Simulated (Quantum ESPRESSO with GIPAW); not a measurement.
# Chemical-shift anisotropy of ⁸⁹Y in K₂YF₅

K₂YF₅ (space group Pnma, No. 62). The magnetic shielding tensors come from a GIPAW calculation (PBEsol, Quantum ESPRESSO), with the atoms as given. The plot shows what the Y site would give in a powder that doesn't spin, from the shielding tensor alone; couplings to other nuclei are left out, and 2.3 ppm of broadening is added. No reference line is used, so all values count from the isotropic shift.

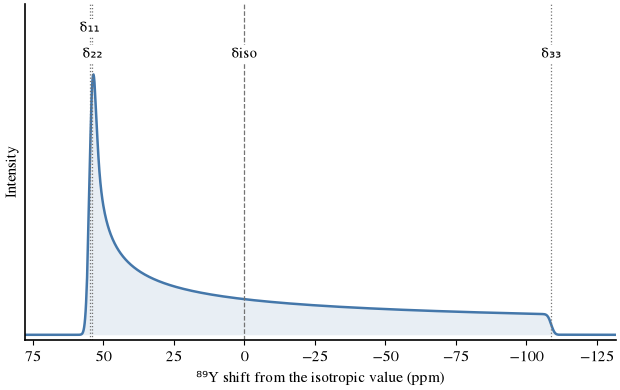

**At which shifts do the tensor's principal values lie?** 54.9, 53.9 and −108.8 ppm: the two ends and the peak between them.

**Where would the line stand under fast magic-angle spinning?** At zero, their mean.

**How large is the span?** 163.7 ppm.

Each Y atom has seven F at 2.25 to 2.31 Å.

Measured cost of this study's runs, whether or not they are used above (PBEsol, K2YF5, 32 atoms, k-mesh 2×2×2, cutoff 55 Ry), all on 4 MPI ranks of Arm Neoverse V1, shared host:

| program | run | wall time |
| --- | --- | --- |
| Quantum ESPRESSO's pw.x | SCF | 2.5 min |
| Quantum ESPRESSO's gipaw.x | NMR shieldings | 16 min |

Each time is that of one step. Some steps read the files of earlier runs, which need not all be listed here.

[This study's Quantum ESPRESSO runs used a patched development version (8.0dev).]
